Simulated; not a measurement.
# PC5: one candidate of a structure search, part 4 of 4

Aim: relax a trial structure of PC5 and see where it ends.

DFT PBE, scalar-relativistic, plane waves, PAW. Earlier steps stand in the parts before.

## 7. Full relaxation

The end of the coarse run is made exact in the group found at a tolerance of 0.06 Å and reduced to its primitive cell.

Input file input.yaml:

```yaml
crystal:
  lattice:
    - [0.0, 3.0551451558, 3.0551451558]
    - [3.0551451558, 0.0, 3.0551451558]
    - [3.0551451558, 3.0551451558, 0.0]
  atoms:
    - { symbol: P, position: [0.25, 0.25, 0.25] }
    - { symbol: C, position: [0.9084054677, 0.9084054677, 0.9084054677] }
    - { symbol: C, position: [0.9084054677, 0.9084054677, 0.2747835968] }
    - { symbol: C, position: [0.9084054677, 0.2747835968, 0.9084054677] }
    - { symbol: C, position: [0.2747835968, 0.9084054677, 0.9084054677] }
    - { symbol: C, position: [0.5, 0.5, 0.5] }
basis:
  ecutwfc: 420
kpoints:
  mp_grid: { grid: [10, 10, 10] }
hamiltonian:
  xc: pbe
scf:
  occupations: { method: gaussian, width: 0.1 }
output:
  forces: true
  stress: true
  eigenvalues: true
  write_density: true
  write_potential: true
  elf: true
  volumetric_format: npy
relax:
  adjacent_minimum: "off"
  f_tol: 0.01
  max_steps: 80
  cell: { stress_tol: 0.05 }
```

On the command line:

```console
> dft run input.yaml --threads 1 --pin off --max-ram 2560MiB --backend cpu --events-out ev --progress --plain --runs-dir out
```

What it wrote:

```text
Warning: RAYON_NUM_THREADS=1 ignored (pool sized by the plan → 1); use --threads N
Engine: dft, aarch64-unknown-linux-gnu
Pseudopotentials: kind: paw
Pseudopotential: P, paw, valence charge 5, recommended cutoff 420 eV (normal), P.paw
Pseudopotential: C, paw, valence charge 4, recommended cutoff 420 eV (normal), C.paw
Functional definition: PBE
  parameter kappa = 0.804
  parameter beta = 0.06672455060314922
  exchange = pbe_x(kappa = kappa, mu = beta*pi^2/3)
  correlation = pbe_c(beta = beta)
Crystal: 6 atoms, lattice volume = 57.033 Å³
Basis set: ecut = 420 eV, 1139 PW (Γ), exchange–correlation on 60×60×60 points (8 copies of the dense FFT grid, shifted against one another)
Bands: 19, of which v1, the nominal top of the filled ones, is band 13 counted from 1 (12 counted from 0)
Symmetry: 24 space group operations
Space group: F-43m (ITA 216), of the structure as read, at distance tolerance 3.8e-5 Å
k-points: 47 of 1000 (time reversal used)
Non-local potential: P, projectors of the file, l = 0: 2, l = 1: 2, l = 2: 2
Non-local potential: C, projectors of the file, l = 0: 2, l = 1: 2, l = 2: 1
PAW form: soft (Blöchl's): semilocal exchange-correlation on the pseudo side does not see the compensation charge
PAW one-centre angular grid: P, 110 points (default); XC on 64 Gauss nodes
PAW one-centre angular grid: C, 110 points (default); XC on 64 Gauss nodes
Initial density: superposition of atomic densities (neutral atoms: chi_scale 0, normalization atom), corrected by the library's trained network
Initial wavefunctions: pseudopotential atomic-orbital guess
Functional: x = pbe(κ = 0.804, μ = 0.2195149727645171), c = pbe(β = 0.06672455060314922)
SCF iter   1: F=—  HF=-1989.500670 eV  |F-HF|=—  |Δ(HF+E_count)|=         —  Δρ=2.39e-2  dr2=7.16e-1  ethr=1.77e-3  ⟨swp⟩=6.2  Hψ=5029  notcnv=0
preconditioner: auto → Kerker (q_TF=auto, 2.378 Å⁻¹)  [metal: Δε(μ)=0.014 eV  Ē_g=9.393 eV  σ=0.100 eV  W_gap=0.08  n_scr=14 (ndim 8)  ℏωp=24.6 eV  f_vac=0.000  D(μ)=3.12/eV (n_scr^D=26)]
SCF iter   2: F=—  HF=-1989.428086 eV  |F-HF|=—  |Δ(HF+E_count)|=   7.26e-2  Δρ=1.29e-2  dr2=2.22e-1  ethr=1.77e-3  ⟨swp⟩=1.0  Hψ=1272  notcnv=0
SCF iter   3: F=—  HF=-1989.396020 eV  |F-HF|=—  |Δ(HF+E_count)|=   3.21e-2  Δρ=2.11e-3  dr2=2.73e-3  ethr=8.87e-4  ⟨swp⟩=2.0  Hψ=1043  notcnv=0  defer=3
SCF iter   4: F=—  HF=-1989.395730 eV  |F-HF|=—  |Δ(HF+E_count)|=   2.89e-4  Δρ=3.59e-4  dr2=1.38e-4  ethr=1.09e-5  ⟨swp⟩=2.7  Hψ=1457  notcnv=0  defer=3
SCF iter   5: F=—  HF=-1989.395731 eV  |F-HF|=—  |Δ(HF+E_count)|=   4.65e-7  Δρ=1.23e-4  dr2=1.24e-5  ethr=5.53e-7  ⟨swp⟩=2.3  Hψ=1314  notcnv=0  defer=3
SCF iter   6: F=—  HF=-1989.395734 eV  |F-HF|=—  |Δ(HF+E_count)|=   3.11e-6  Δρ=1.83e-5  dr2=2.45e-7  ethr=4.97e-8  ⟨swp⟩=2.0  Hψ=1241  notcnv=0  defer=5
SCF iter   7: F=-1989.395734 eV  HF=-1989.395734 eV  |F-HF|=9.78e-9  |Δ(HF+E_count)|=   2.19e-8  Δρ=4.06e-6  dr2=1.53e-8  ethr=4.00e-10  ⟨swp⟩=14.2  Hψ=6775  notcnv=0
SCF 1 converged in 7 iterations: F = -1989.395734 eV  dr2 = 1.53e-8
relax step   1: F+E_penalty+E_count = -1989.39573405 eV  Δ(F+E_penalty+E_count) = +0.000e0 eV  max|allowed force component| = 3.170e-3 eV/Å  Δτ_max = 0.0000 Å  P = +0.176 GPa  Ω = 57.033 Å³  (7 SCF iters, dr2 threshold 1.00e-7 eV, accepted)
Crystal: 6 atoms, lattice volume = 57.126 Å³
Initial density: handed on by an earlier stage of this run
Initial wavefunctions: those handed on with the density
iter 1 solved again at ethr=4.26e-8 eV; its pass at ethr=3.10e-3 eV (dr2=1.07e-5 eV) is discarded
SCF iter   1: F=—  HF=-1989.395526 eV  |F-HF|=—  |Δ(HF+E_count)|=         —  Δρ=9.16e-5  dr2=8.82e-6  ethr=4.26e-8  ⟨swp⟩=2.0  Hψ=5872  notcnv=0
preconditioner: auto → Kerker (q_TF=auto, 2.377 Å⁻¹)  [metal: Δε(μ)=0.013 eV  Ē_g=9.280 eV  σ=0.100 eV  W_gap=0.07  n_scr=14 (ndim 8)  ℏωp=24.6 eV  f_vac=0.000  D(μ)=3.60/eV (n_scr^D=26)]
SCF iter   2: F=—  HF=-1989.395525 eV  |F-HF|=—  |Δ(HF+E_count)|=   6.75e-7  Δρ=5.77e-5  dr2=3.68e-6  ethr=3.53e-8  ⟨swp⟩=1.0  Hψ=893  notcnv=0
iter 3 did not close the SCF: its close was put off for the readings that it lacked (scf_convergence_deferred on its scf_iter line)
SCF iter   3: F=-1989.395525 eV  HF=-1989.395525 eV  |F-HF|=2.70e-9  |Δ(HF+E_count)|=   6.41e-7  Δρ=6.86e-6  dr2=1.22e-8  ethr=1.47e-8  ⟨swp⟩=2.7  Hψ=1484  notcnv=0
iter 4 did not close the SCF: its close was put off for the readings that it lacked (scf_convergence_deferred on its scf_iter line)
SCF iter   4: F=-1989.395525 eV  HF=-1989.395525 eV  |F-HF|=8.01e-10  |Δ(HF+E_count)|=   7.02e-9  Δρ=1.39e-6  dr2=1.65e-9  ethr=4.86e-11  ⟨swp⟩=2.0  Hψ=1457  notcnv=0
iter 5 did not close the SCF: its close was put off for the readings that it lacked (scf_convergence_deferred on its scf_iter line)
SCF iter   5: F=-1989.395525 eV  HF=-1989.395525 eV  |F-HF|=2.68e-11  |Δ(HF+E_count)|=  2.61e-11  Δρ=2.72e-7  dr2=6.47e-11  ethr=6.60e-12  ⟨swp⟩=2.5  Hψ=1411  notcnv=0
SCF iter   6: F=-1989.395525 eV  HF=-1989.395525 eV  |F-HF|=0.00e0  |Δ(HF+E_count)|=  1.36e-12  Δρ=5.39e-8  dr2=2.11e-12  ethr=1.00e-12  ⟨swp⟩=5.3  Hψ=4391  notcnv=0
SCF 2 converged in 6 iterations: F = -1989.395525 eV  dr2 = 2.11e-12
relax step   2: F+E_penalty+E_count = -1989.39552477 eV  Δ(F+E_penalty+E_count) = +2.093e-4 eV  max|allowed force component| = 3.566e-3 eV/Å  Δτ_max = 0.0005 Å  P = +0.023 GPa  Ω = 57.126 Å³  energy of the carried Pulay correction = -2.563e-4 eV  (6 SCF iters, accepted)
Initial wavefunctions: pseudopotential atomic-orbital guess (no wavefunctions were taken with the density)
iter 1 solved again at ethr=2.13e-7 eV; its pass at ethr=3.10e-3 eV (dr2=5.34e-5 eV) is discarded
SCF iter   1: F=—  HF=-1989.395842 eV  |F-HF|=—  |Δ(HF+E_count)|=         —  Δρ=1.02e-5  dr2=1.09e-8  ethr=2.13e-7  ⟨swp⟩=3.4  Hψ=7673  notcnv=0
eigensolver tolerance schedule: the retry pair's looser diagonalisation over-reported the residual by 4881.80 of it (diagonalisation noise at 0.51 of the residual, at the tolerance the schedule requests for it); recorded, not acted on — ethr = c·dr2/N_el stays at c = 1.0e-1
preconditioner: auto → Kerker (q_TF=auto, 2.377 Å⁻¹)  [metal: Δε(μ)=0.013 eV  Ē_g=9.281 eV  σ=0.100 eV  W_gap=0.07  n_scr=14 (ndim 8)  ℏωp=24.6 eV  f_vac=0.000  D(μ)=3.60/eV (n_scr^D=26)]
SCF iter   2: F=—  HF=-1989.395843 eV  |F-HF|=—  |Δ(HF+E_count)|=   1.77e-6  Δρ=5.38e-6  dr2=2.71e-9  ethr=4.37e-11  ⟨swp⟩=3.2  Hψ=1911  notcnv=0
iter 3 did not close the SCF: its close was put off for the readings that it lacked (scf_convergence_deferred on its scf_iter line)
SCF iter   3: F=-1989.395843 eV  HF=-1989.395843 eV  |F-HF|=3.64e-12  |Δ(HF+E_count)|=   6.22e-9  Δρ=4.19e-7  dr2=4.63e-11  ethr=1.08e-11  ⟨swp⟩=2.1  Hψ=1392  notcnv=0
iter 4 did not close the SCF: its close was put off for the readings that it lacked (scf_convergence_deferred on its scf_iter line)
SCF iter   4: F=-1989.395843 eV  HF=-1989.395843 eV  |F-HF|=4.77e-12  |Δ(HF+E_count)|=  2.73e-11  Δρ=1.18e-7  dr2=9.05e-12  ethr=1.00e-12  ⟨swp⟩=1.3  Hψ=916  notcnv=0
iter 5 did not close the SCF: its close was put off for the readings that it lacked (scf_convergence_deferred on its scf_iter line)
SCF iter   5: F=-1989.395843 eV  HF=-1989.395843 eV  |F-HF|=0.00e0  |Δ(HF+E_count)|=  2.27e-13  Δρ=1.98e-8  dr2=2.00e-13  ethr=1.00e-12  ⟨swp⟩=1.0  Hψ=894  notcnv=0
iter 6 did not close the SCF: its close was put off for the readings that it lacked (scf_convergence_deferred on its scf_iter line)
SCF iter   6: F=-1989.395843 eV  HF=-1989.395843 eV  |F-HF|=6.82e-13  |Δ(HF+E_count)|=  2.27e-13  Δρ=7.60e-9  dr2=7.05e-14  ethr=1.00e-12  ⟨swp⟩=1.1  Hψ=896  notcnv=0
SCF iter   7: F=-1989.395843 eV  HF=-1989.395843 eV  |F-HF|=2.27e-13  |Δ(HF+E_count)|=  6.82e-13  Δρ=1.55e-9  dr2=1.32e-15  ethr=1.00e-12  ⟨swp⟩=4.7  Hψ=3967  notcnv=0
SCF 3 converged in 7 iterations: F = -1989.395843 eV  dr2 = 1.32e-15
relax step   3: F+E_penalty+E_count = -1989.39584333 eV  Δ(F+E_penalty+E_count) = -3.186e-4 eV  max|allowed force component| = 3.637e-3 eV/Å  Δτ_max = 0.0000 Å  P = +0.031 GPa  Ω = 57.126 Å³  stress off target by 3.07e-2 GPa  SCF on the basis re-selected at this cell (its energy is not comparable with the rows above)  (7 SCF iters)
basis re-selected at this cell: Δ(F+E_penalty+E_count) = -3.186e-4 eV, ΔP = +0.007 GPa vs the last step (what re-selecting the basis moved, of the pressure what is left beyond the Pulay correction that the steps carried, after the strain that the cell walked since its last selection, with what the two solves' SCF thresholds leave and, on support functions, any second-order correction that the steps lacked; it is no measure of the basis error at this ecutwfc). This SCF's stress stands 3.07e-2 GPa from its target on what of the cell is left free (relax.cell.stress_tol is 5.00e-2 GPa) and its largest allowed force component is 3.64e-3 eV/Å (relax.f_tol is 1.00e-2 eV/Å): within both
SCF converged after 7 iterations
Free energy (F): -1989.395843 eV
Harris-Foulkes:  -1989.395843 eV  (|F-HF|=2.27e-13)
Internal energy: -1989.377855 eV  (E = F + TS)
E sigma→0 (E₀):  -1989.386849 eV
Entropy (-TS):   -0.017988 eV (-2.998 meV/atom)
Fermi energy:    8.092719 eV
--- Per-component energies (eV) ---
  E_band       = 31.403845
  E_kinetic    = 476.471525
  E_local      = -494.008862  (includes V_loc(G=0)·N_el)
  E_nonlocal   = 174.141415
  E_hartree    = 126.275908
  E_xc         = -292.022765
  E_vxc        = -345.728909  (∫ρ·V_xc dr)
  E_paw        = -1058.405482  (= ΣΔE_a)
  E_vpaw       = -32.023162  (= ΣTr[D̂ρ^β])
  E_aug_tail   = 0.000022  (compensation charges beyond the density's cutoff)
  E_ewald      = -921.829617
  E_smearing   = -0.017988  (= −TS)
  E_closure    = 0.000000  (closes the sum)
  Σ components = -1989.395843   (vs F -1989.395843, Δ=0.00e0)
--- Forces (eV/Å), atoms counted from 1 ---
  atom   1  P      0.00000000     0.00000000     0.00000000
  atom   2  C     -0.00363680    -0.00363680    -0.00363680
  atom   3  C      0.00363680     0.00363680    -0.00363680
  atom   4  C      0.00363680    -0.00363680     0.00363680
  atom   5  C     -0.00363680     0.00363680     0.00363680
  atom   6  C     -0.00000000    -0.00000000    -0.00000000
  max |Σ_I F_I| component: 1.71e-16 eV/Å
--- Stress (GPa, compression-positive) ---
        0.030741       0.000000      -0.000000
        0.000000       0.030741       0.000000
        0.000000       0.000000       0.030741
  P = ⅓ Tr σ = 0.0307 GPa (0.307 kbar)
--- Band table (eV; the first three rows and the last of 47) ---
  k-point 0: bands = ["-12.3921", "-3.9950", "-0.9522", "-0.9522", "-0.9522", "1.3761", "4.0046", "4.0046", "4.0046", "4.6096", "5.6511", "5.6511", "6.8433", "6.8433", "6.8433", "11.6686", "11.6686", "11.6686", "16.1861"]
  k-point 1: bands = ["-12.3628", "-4.1337", "-0.9858", "-0.9858", "-0.8658", "1.1347", "3.8224", "4.0673", "4.0673", "5.0794", "5.3409", "5.3409", "7.2105", "7.3506", "7.3506", "11.3765", "11.5757", "11.5757", "15.9213"]
  k-point 2: bands = ["-12.2840", "-4.4597", "-1.0678", "-1.0678", "-0.8127", "0.8458", "3.5662", "3.9844", "3.9844", "5.2841", "5.2841", "6.0828", "7.9596", "8.2084", "8.2084", "10.7290", "11.2453", "11.2453", "15.3839"]
  k-point 46: bands = ["-11.9579", "-4.6430", "-3.1950", "-2.5706", "-0.2276", "1.8708", "2.6332", "4.1855", "6.1665", "6.7291", "6.9949", "7.4226", "7.8366", "8.9426", "9.3404", "10.6252", "10.8071", "11.0114", "13.2576"]
--- Relaxed structure (2 steps of the walk, 2 accepted, 1 SCFs on fresh bases) ---
  F+E_penalty+E_count = -1989.39584333 eV   max|allowed force component| = 3.637e-3 eV/Å   (the final SCF, on the basis selected at the relaxed cell)
  cell:  # Å, volume = 57.1262 Å³
    - [-4.585834829606031e-34, 3.05681048716711, 3.05681048716711]
    - [3.05681048716711, 1.1846739976482248e-33, 3.05681048716711]
    - [3.05681048716711, 3.05681048716711, 5.859677837829929e-34]
  atoms:
    - { symbol: P, position: [0.25, 0.25, 0.25] }
    - { symbol: C, position: [0.9084503404334935, 0.9084503404334935, 0.9084503404334935] }
    - { symbol: C, position: [0.9084503404334935, 0.9084503404334935, 0.27464897869951954] }
    - { symbol: C, position: [0.9084503404334935, 0.27464897869951954, 0.9084503404334935] }
    - { symbol: C, position: [0.27464897869951954, 0.9084503404334935, 0.9084503404334935] }
    - { symbol: C, position: [0.5, 0.5, 0.5] }
```

Wall time 24 s (1 thread of Arm Neoverse V1, shared host); peak memory 0.35 GiB.

Relaxation path:

```
step  energy from step 1 (eV/cell)  largest force component (eV/Å)  pressure (GPa)  volume (Å³)
   1                        0.0000                          0.0032            0.18        57.03
   2                        0.0002                          0.0036            0.02        57.13
   3                       -0.0001                          0.0036            0.03        57.13
```

Step 1 is the start. Step 3 repeats the geometry before it on a plane-wave basis chosen anew for that cell, so its energy need not be comparable with the rows above.

Lengths and angles in the start's conventional setting:

|  | before | after | change |
| --- | --- | --- | --- |
| a (Å) | 6.110 | 6.114 | +0.1 % |
| b (Å) | 6.110 | 6.114 | +0.1 % |
| c (Å) | 6.110 | 6.114 | +0.1 % |
| volume (Å³/atom) | 9.51 | 9.52 | +0.2 % |
| shortest distance (Å) | 1.583 | 1.583 | 0.0 % |
| space group (0.01 Å) | F-43m | F-43m | same |

The run keeps the 24 symmetry operations of the start, so it could not have lowered the symmetry.

Axes a, b and c in the maps are those of this run's conventional cell (a, b, c = 6.114, 6.114, 6.114 Å).

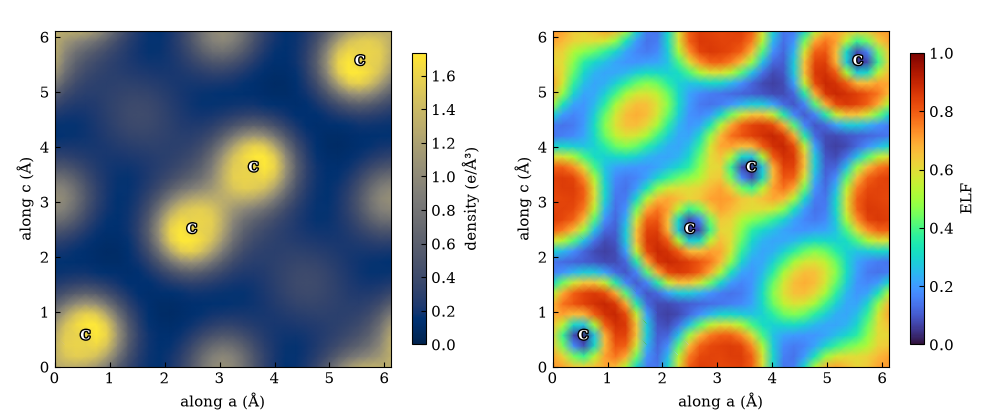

Density (left) and ELF (right) in a lattice plane of the grid's cell (edges 6.11 and 6.11 Å, at 0.092 of the third edge), which holds C. Only atoms in the plane are labelled. Both are smooth fields of the valence electrons: close to the nuclei they are not physical.

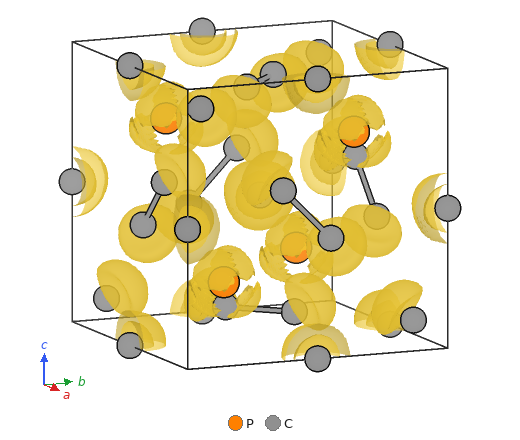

Surface of ELF = 0.81, drawn in one cell.

Maxima of ELF outside the ion cores: 0.92 beside C, off the lines to its neighbours, 0.7 Å from C; 0.87 in the shell around C, 0.7 Å from C; 0.85 in the shell around P, 0.8 Å from P.

## 8. Variant: dr2_threshold 1.0e-11

Input file input.yaml:

```yaml
crystal:
  lattice:
    - [0.0, 3.0568104872, 3.0568104872]
    - [3.0568104872, 0.0, 3.0568104872]
    - [3.0568104872, 3.0568104872, 0.0]
  atoms:
    - { symbol: P, position: [0.25, 0.25, 0.25] }
    - { symbol: C, position: [0.9084503404, 0.9084503404, 0.9084503404] }
    - { symbol: C, position: [0.9084503404, 0.9084503404, 0.2746489787] }
    - { symbol: C, position: [0.9084503404, 0.2746489787, 0.9084503404] }
    - { symbol: C, position: [0.2746489787, 0.9084503404, 0.9084503404] }
    - { symbol: C, position: [0.5, 0.5, 0.5] }
basis:
  ecutwfc: 420
kpoints:
  mp_grid: { grid: [10, 10, 10] }
hamiltonian:
  xc: pbe
scf:
  occupations: { method: gaussian, width: 0.1 }
  convergence: { dr2_threshold: 1.0e-11 }
output:
  forces: true
  eigenvalues: true
  stress: true
```

On the command line:

```console
> dft run input.yaml --threads 1 --pin off --max-ram 2560MiB --backend cpu --events-out ev --progress --plain --runs-dir out
```

What it wrote, shortened:

```text
Warning: RAYON_NUM_THREADS=1 ignored (pool sized by the plan → 1); use --threads N
[...]
[... 4 set-up lines as earlier in the session ...]
[...]
Crystal: 6 atoms, lattice volume = 57.126 Å³
[...]
  atom   6  C      0.00000000    -0.00000000     0.00000000
[...]
--- Stress (GPa, compression-positive) ---
        0.030743       0.000000       0.000000
       -0.000000       0.030743       0.000000
       -0.000000       0.000000       0.030743
  P = ⅓ Tr σ = 0.0307 GPa (0.307 kbar)
--- Band table (eV; the first three rows and the last of 47) ---
  k-point 0: bands = ["-12.3921", "-3.9950", "-0.9522", "-0.9522", "-0.9522", "1.3761", "4.0046", "4.0046", "4.0046", "4.6096", "5.6511", "5.6511", "6.8433", "6.8433", "6.8433", "11.6686", "11.6686", "11.6686", "16.1861"]
[...]
```

It took 7 s on 1 thread of Arm Neoverse V1, shared host; peak memory 0.33 GiB.

| run | ending | energy change | pressure (GPa) | gap (eV) | force (eV/Å) | cycles | time |
| --- | --- | --- | --- | --- | --- | --- | --- |
| step 7 | converged | 0 | 0.0 | 0.00 | 0.01 | - | 24 s |
| variant | converged | 0.0 meV/atom | 0.0 | 0.00 | 0.01 | 9 | 7 s |

The changed convergence setting doesn't alter the result here (within 0.5 meV/atom).

## 9. Outcome

What follows sums up all 4 parts. Changes of volume or cell count from the first structure of part 1.

```
                              quantity                                                                      value
symmetry at the end (tolerance 0.05 Å)                                                space group F-43m (No. 216)
                     conventional cell  a = 6.114 Å, b = 6.114 Å, c = 6.114 Å, α = 90.00°, β = 90.00°, γ = 90.00°
                                volume                                                               9.52 Å³/atom
     energy over the elements, black P                                                              +3.50 eV/atom
                       gap on the mesh                                                               none (metal)
```

The space group F-43m (No. 216) is kept, and the volume per atom shrinks by 35.1 % from the first guess. With a positive formation energy it can't be a ground state. No finished test with a distortion of lower symmetry is shown, so the end may be a saddle point. Other magnetic orders were not searched.
